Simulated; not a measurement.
Below: the vibrational modes at Γ of PbS (Galena), space group Fm-3m.

Method: DFT PBE, scalar-relativistic, plane waves, norm-conserving pseudopotentials. Run with cutoff 850 eV, 10×10×10 k-mesh, fixed occupations. The program's warnings: field response mesh resolution. Per-atom tensors converge slowly with mesh and cutoff; their sum gives the piezoelectric tensor, a small difference of large terms that needs a finer mesh than either alone.

The database entry behind the starting cell differs from later determinations by our own check (about 0.1 % short), so it need not match the best structure at ambient conditions.

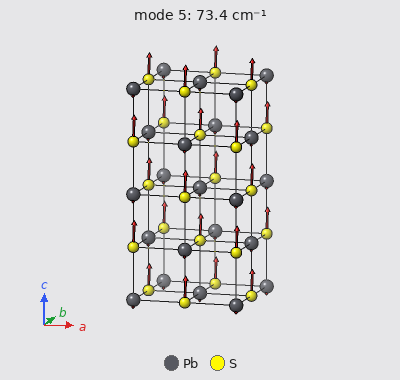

Displacement patterns of mode 5 at Γ; arrows are exaggerated. 1×1×2 conventional cells are drawn. Some periodic images of atoms are drawn too.

In doubt: the program warns that the response may not be converged on this k-mesh, which bears on dielectric and field responses.

**Question.** Describe the result.

2 atoms give 6 modes, of which three are translations at zero and 3 are optical. In the optical mode the centre of mass rests, so S takes the share M(Pb)/(M(S) + M(Pb)) = 87 % of the kinetic energy. The highest mode in this list at Γ, 73.4 cm⁻¹, is mostly motion of S (87 % of the kinetic energy).

No LO-TO term; unit eigenvectors of the mass-weighted matrix. Modes at Γ, with each element's share of the kinetic energy:

```
mode  frequency (cm⁻¹)  symmetry  Pb %  S %
   1               0.0       T1u    87   13
   2               0.0       T1u    87   13
   3               0.0       T1u    87   13
   4              73.4       T1u    13   87
   5              73.4       T1u    13   87
   6              73.4       T1u    13   87
```

Wall times in the study that this comes from, which may hold more runs than are used here (PBE, PbS, 2 atoms, cutoff 850 eV), all on 4 threads of Arm Neoverse V1, shared host:

| run | k-mesh | dense mesh | wall time |
| --- | --- | --- | --- |
| SCF | 6×6×6 | – | 2 s |
| SCF | 10×10×10 | – | 2.8 s |
| SCF, dense-mesh levels and bands, from a saved state | 10×10×10 | 14×14×14 | 5.6 s |
| SCF and states at listed k-points, from a saved state | 10×10×10 | – | 4.9 s |
| DFPT phonons and electron-phonon coupling | 8×8×8 | – | 64 s |
| DFPT phonons and dynamical quadrupoles | 10×10×10 | – | 34 s |
| DFPT phonons and dynamical quadrupoles | 6×6×6 | – | 11 s |

[Launcher and loader lines and one remark on files are left out of these logs.]

[Logs are printed without paths, hosts, clocks, repeated set-up lines and the standing remarks that a program may print on its own settings, such as how far it seeks lower states.]

[Hosts, paths, dates, database ids (printed as entryN), source tags and the programs' standing remarks are cut or masked in the printed files.]
